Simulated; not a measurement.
**CH8AlNO3: trial inputs and their diagnosis**

Aim: try 3 inputs for CH8AlNO3 as typed, read how each ends, and find what has to change.

Computed with an electronic-structure code, Gaussian basis. Level: the settings change from run to run.

## 1. The molecule

The structure was relaxed beforehand with PBE0-D4 in a triple-zeta def2 set.

14 atoms, charge 0, spin multiplicity 1.

Atoms are counted from 1 here; the program's logs count them from 0.

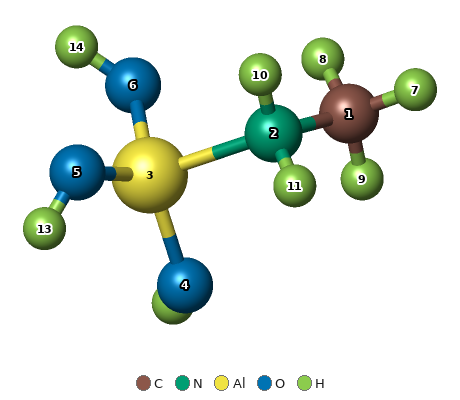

The geometry (carbon brown, nitrogen teal, aluminium yellow, oxygen blue, hydrogen green); atoms are numbered from 1 in the order of the file.

## 2. Try 1

Contents of in.yaml:

```yaml
crystal:
  periodic: [false, false, false]
  atoms:
    - {symbol: C, position_ang: [0.239115, -1.648039, 0.834637]}
    - {symbol: N, position_ang: [0.923475, -0.478909, 0.259809]}
    - {symbol: Al, position_ang: [-0.333433, 0.903066, -0.464249]}
    - {symbol: O, position_ang: [-1.014404, 1.446653, 1.023086]}
    - {symbol: O, position_ang: [0.797015, 1.933211, -1.257477]}
    - {symbol: O, position_ang: [-1.330176, -0.079750, -1.471218]}
    - {symbol: H, position_ang: [0.942404, -2.396480, 1.205181]}
    - {symbol: H, position_ang: [-0.398612, -2.083589, 0.066787]}
    - {symbol: H, position_ang: [-0.393871, -1.304609, 1.651813]}
    - {symbol: H, position_ang: [1.545049, -0.758268, -0.493050]}
    - {symbol: H, position_ang: [1.504017, -0.026751, 0.959816]}
    - {symbol: H, position_ang: [-1.960756, 1.496917, 1.137098]}
    - {symbol: H, position_ang: [0.867045, 2.854956, -1.019480]}
    - {symbol: H, position_ang: [-1.399768, 0.112393, -2.403952]}
basis:
  gaussian: {orbitals: cc-pVDZ, fitting: {mean_field: cc-pVTZ-jkfit}}
total_charge: -4
magnetization: {spin_polarized: true, initial_magnetization: 0}
hamiltonian: {xc: {name: wB97}}
```

Run with:

```
> dft run in.yaml --threads 4 --pin off --events-out ev --progress --plain --max-ram 11315MiB
```

The program printed:

```text
Functional definition: wB97
  name "wB97"
  cite "Chai & Head-Gordon, J. Chem. Phys. 128, 084106 (2008) doi:10.1063/1.2834918"
  cite "Becke, J. Chem. Phys. 107, 8554 (1997) doi:10.1063/1.475007"
  parameter omega = 0.4/bohr
  parameter cx1 = 1.13116
  parameter cx2 = -2.74915
  parameter cx3 = 12.0900
  parameter cx4 = -5.71642
  parameter css1 = -2.55352
  parameter css2 = 11.8926
  parameter css3 = -26.9452
  parameter css4 = 17.0927
  parameter cos1 = 3.99051
  parameter cos2 = -17.0066
  parameter cos3 = 1.07292
  parameter cos4 = 8.88211
  # The coefficients of nought are those of the uniform gas.
  exchange = spin_sum(e_x_unif_sr(omega)*poly(b97_u_x, 1, cx1, cx2, cx3, cx4)) + exact_x_lr(omega)
  correlation = spin_sum(e_c_pw_same_spin*poly(b97_u_same, 1, css1, css2, css3, css4))
      + integral(e_c_pw_opposite_spin*poly(b97_u_opposite, 1, cos1, cos2, cos3, cos4))
756 factors; integrals over basis functions are off by at most 1.1e-1 eV
756 factors; integrals over basis functions are off by at most 9.6e-7 eV
mean field evaluation 1: about -15351.8872 eV, gradient 4.1e1 eV
mean field evaluation 2: about -15353.6951 eV, gradient 4.4e1 eV
mean field evaluation 4: about -15361.5625 eV, gradient 2.3e0 eV
mean field evaluation 8: about -15361.6626 eV, gradient 2.2e-1 eV
mean field evaluation 16: about -15361.6743 eV, gradient 5.0e-3 eV
mean field evaluation 32: about -15361.6755 eV, gradient 1.2e-1 eV
mean field evaluation 64: about -15361.2511 eV, gradient 3.7e0 eV
mean field -15361.84988224 eV, -564.5375705366 hartree, gradient 1.0e-5 eV, S^2 0.807280; 9 other end points of the search recorded, 0 dependent functions left out
reference -15361.84987339 eV, -564.5375702114 hartree; 31, 31 occupied and 97, 97 virtual orbitals, 756 factors
Total energy: -15361.84987339 eV, -564.5375702114 hartree
```

Run time: 25 s. Hardware: 4 threads of Intel Xeon Platinum 8488C, shared host; peak memory 0.63 GiB.

**Diagnosis.** It ended without an error, which proves nothing about the input. The charge is far from anything that the molecule holds. It asks for charge -4; the species has 0. Its energy belongs to another ion. Cure: type the charge that the molecule really has.

## 3. Try 2

Contents of in.yaml:

```yaml
crystal:
  periodic: [false, false, false]
  atoms:
    - {symbol: C, position_ang: [0.239115, -1.648039, 0.834637]}
    - {symbol: N, position_ang: [0.923475, -0.478909, 0.259809]}
    - {symbol: Al, position_ang: [-0.333433, 0.903066, -0.464249]}
    - {symbol: O, position_ang: [-1.014404, 1.446653, 1.023086]}
    - {symbol: O, position_ang: [0.797015, 1.933211, -1.257477]}
    - {symbol: O, position_ang: [-1.330176, -0.079750, -1.471218]}
    - {symbol: H, position_ang: [0.942404, -2.396480, 1.205181]}
    - {symbol: H, position_ang: [-0.398612, -2.083589, 0.066787]}
    - {symbol: H, position_ang: [-0.393871, -1.304609, 1.651813]}
    - {symbol: H, position_ang: [1.545049, -0.758268, -0.493050]}
    - {symbol: H, position_ang: [1.504017, -0.026751, 0.959816]}
    - {symbol: H, position_ang: [-1.960756, 1.496917, 1.137098]}
    - {symbol: H, position_ang: [0.867045, 2.854956, -1.019480]}
    - {symbol: H, position_ang: [-1.399768, 0.112393, -2.403952]}
basis:
  gaussian: {orbitals: aug-pcseg-2, final_grid: {core_spheres: 1, valence_spheres: 1, degree: 5}}
total_charge: 1
magnetization: {spin_polarized: true, initial_magnetization: 1}
hamiltonian: {xc: {name: r2SCAN}}
```

The command is unchanged.

The program printed:

```text
Functional definition: r2SCAN
  name "r2SCAN"
  cite "Furness, Kaplan, Ning, Perdew & Sun, J. Phys. Chem. Lett. 11, 8208 (2020) doi:10.1021/acs.jpclett.0c02405"
  cite "Furness, Kaplan, Ning, Perdew & Sun, J. Phys. Chem. Lett. 11, 9248 (2020) doi:10.1021/acs.jpclett.0c03077"
  parent r2scan
  parameter k0 = 0.174
  parameter k1 = 0.065
  parameter a1 = 4.9479
  exchange = r2scan_x(k0 = k0, k1 = k1, a1 = a1)
  correlation = r2scan_c
1781 factors; their error is unknown
mean field evaluation 1: about -15359.8972 eV, gradient 9.5e1 eV
mean field evaluation 2: about -15272.5642 eV, gradient 1.6e2 eV
mean field evaluation 4: about -15384.6600 eV, gradient 4.0e1 eV
mean field evaluation 8: about -15389.4538 eV, gradient 1.8e1 eV
mean field evaluation 16: about -15313.7540 eV, gradient 1.0e2 eV
mean field evaluation 32: about -15333.6703 eV, gradient 9.7e-2 eV
mean field evaluation 64: about -15332.4639 eV, gradient 1.0e1 eV
a density is far from that of the atoms, so the factors are made again for it
2910 factors; integrals over basis functions are off by at most 8.1e-4 eV
mean field evaluation 96: about -15333.6702 eV, gradient 1.2e-3 eV
mean field -15333.67017437 eV, -563.5019853731 hartree, gradient 2.5e-5 eV, S^2 0.769691; 0 other end points of the search recorded, 0 dependent functions left out
reference -15333.67039487 eV, -563.5019934764 hartree; 29, 28 occupied and 435, 436 virtual orbitals, 2910 factors
Total energy: -15333.67039487 eV, -563.5019934764 hartree
```

Run time: 78 s. Hardware: 4 threads of Intel Xeon Platinum 8488C, shared host; peak memory 4 GiB.

Diagnosis: It ended without an error, which proves nothing about the input. The integration grid is far too coarse. It also asks for charge 1 and multiplicity 2, another species or state than the molecule above. Its energy carries the error of the grid. Fix: drop final_grid and take the default grid, and set charge and spin to those of the species named.

## 4. Try 3

Contents of in.yaml:

```yaml
crystal:
  periodic: [false, false, false]
  atoms:
    - {symbol: C, position_ang: [0.239115, -1.648039, 0.834637]}
    - {symbol: N, position_ang: [0.923475, -0.478909, 0.259809]}
    - {symbol: Al, position_ang: [-0.333433, 0.903066, -0.464249]}
    - {symbol: O, position_ang: [-1.014404, 1.446653, 1.023086]}
    - {symbol: O, position_ang: [0.797015, 1.933211, -1.257477]}
    - {symbol: O, position_ang: [-1.330176, -0.079750, -1.471218]}
    - {symbol: H, position_ang: [0.942404, -2.396480, 1.205181]}
    - {symbol: H, position_ang: [-0.398612, -2.083589, 0.066787]}
    - {symbol: H, position_ang: [-0.393871, -1.304609, 1.651813]}
    - {symbol: H, position_ang: [1.545049, -0.758268, -0.493050]}
    - {symbol: H, position_ang: [1.504017, -0.026751, 0.959816]}
    - {symbol: H, position_ang: [-1.960756, 1.496917, 1.137098]}
    - {symbol: H, position_ang: [-1.349768, 0.162393, -2.353952]}
    - {symbol: H, position_ang: [-1.399768, 0.112393, -2.403952]}
basis:
  gaussian: {orbitals: def2-mTZVPP}
hamiltonian: {xc: {name: wB97X-V}}
```

Launched as before.

The program printed:

```text
Functional definition: wB97X-V
  name "wB97X-V"
  cite "Mardirossian & Head-Gordon, Phys. Chem. Chem. Phys. 16, 9904 (2014) doi:10.1039/C3CP54374A"
  cite "Becke, J. Chem. Phys. 107, 8554 (1997) doi:10.1063/1.475007"
  cite "Vydrov & Van Voorhis, J. Chem. Phys. 133, 244103 (2010) doi:10.1063/1.3521275"
  parameter omega = 0.3/bohr
  parameter cx = 0.167
  parameter cx1 = 0.603
  parameter cx2 = 1.194
  parameter css0 = 0.556
  parameter css1 = -0.257
  parameter cos0 = 1.219
  parameter cos1 = -1.850
  parameter b = 6.0
  parameter c = 0.01
  exchange = spin_sum(e_x_unif_sr(omega)*poly(b97_u_x, 1 - cx, cx1, cx2)) + cx*exact_x_sr(omega) + exact_x_lr(omega)
  correlation = spin_sum(e_c_pw_same_spin*poly(b97_u_same, css0, css1))
      + integral(e_c_pw_opposite_spin*poly(b97_u_opposite, cos0, cos1)) + vv10(b, c)
1498 factors; their error is unknown
412 factors; integrals over basis functions are off by at most 7.7e-6 eV
mean field evaluation 1: about -15249.7710 eV, gradient 9.1e1 eV
mean field evaluation 2: about -15142.6985 eV, gradient 2.0e2 eV
mean field evaluation 4: about -15264.7226 eV, gradient 1.2e1 eV
mean field evaluation 8: about -15265.1624 eV, gradient 4.1e-1 eV
mean field evaluation 16: about -15265.1966 eV, gradient 5.5e-3 eV
mean field -15265.19659177 eV, -560.9856276258 hartree, gradient 2.9e-5 eV, S^2 0.000000; 0 other end points of the search recorded, 0 dependent functions left out
reference -15265.19658944 eV, -560.9856275401 hartree; 29, 29 occupied and 148, 148 virtual orbitals, 1498 factors
Total energy: -15265.19658944 eV, -560.9856275401 hartree
```

It took 5.5 s on 4 threads of Intel Xeon Platinum 8488C, shared host; peak memory 0.49 GiB.

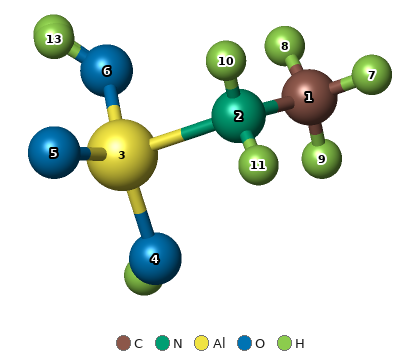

The geometry of this input.

What is wrong: The run converged, but a converged run isn't a right one. One atom was put on top of another. The shortest distance is 0.09 Å (H13–H14), against 0.95 Å in the relaxed molecule. Its energy is no property of the relaxed molecule. Cure: restore the atom's position.

## 5. Summary

```
try                level      ended                                                    cause   time
  1         wB97/cc-pVDZ  converged  the charge is far from anything that the molecule holds   25 s
  2   r2SCAN/aug-pcseg-2  converged                   the integration grid is far too coarse   78 s
  3  wB97X-V/def2-mTZVPP  converged                       one atom was put on top of another  5.5 s
```

3 converged. The dangerous case is the input that converges on a wrong geometry, charge, spin, basis or grid: often only a look at the input shows it.
